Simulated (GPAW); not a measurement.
# BAs: electron bands with and without spin–orbit coupling

BAs (space group F4̄3m, No. 216), with a = 4.777 Å. Bands by PBE in GPAW; spin–orbit coupling was added to the finished states, not iterated to self-consistency. Each panel has its zero at its own valence-band top.

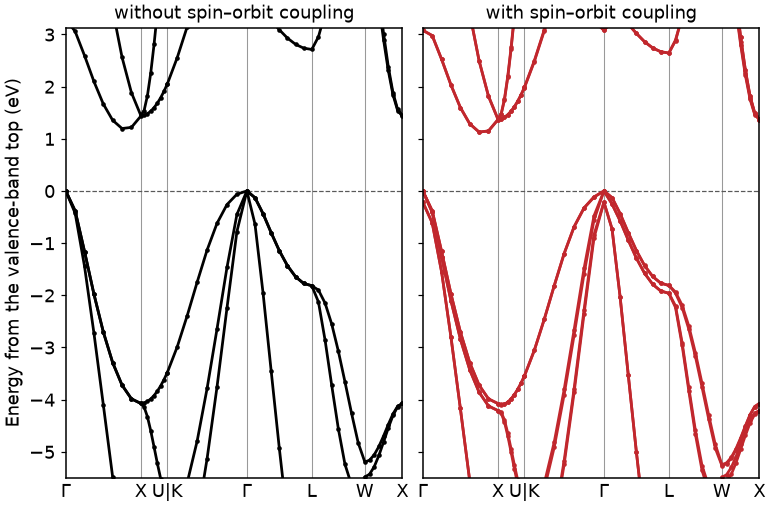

With spin–orbit coupling the gap on this path goes from 1.20 to 1.13 eV. The valence-band top, at Γ, is threefold degenerate without the coupling and splits by 0.22 eV with it.

Unless a measurement is named, the values are calculated.

Measured cost of this study's runs, whether or not they are used above (GPAW, PBE, BAs, 2 atoms, cutoff 600 eV), all on 8 MPI ranks of AMD EPYC 9R45 (Zen 5), shared host:

| run | k-mesh | wall time |
| --- | --- | --- |
| SCF | 8×8×8 | 3.6 s |
| bands | – | 3.2 s |

Each time is that of one step. Some steps read the files of earlier runs, which need not all be listed here.
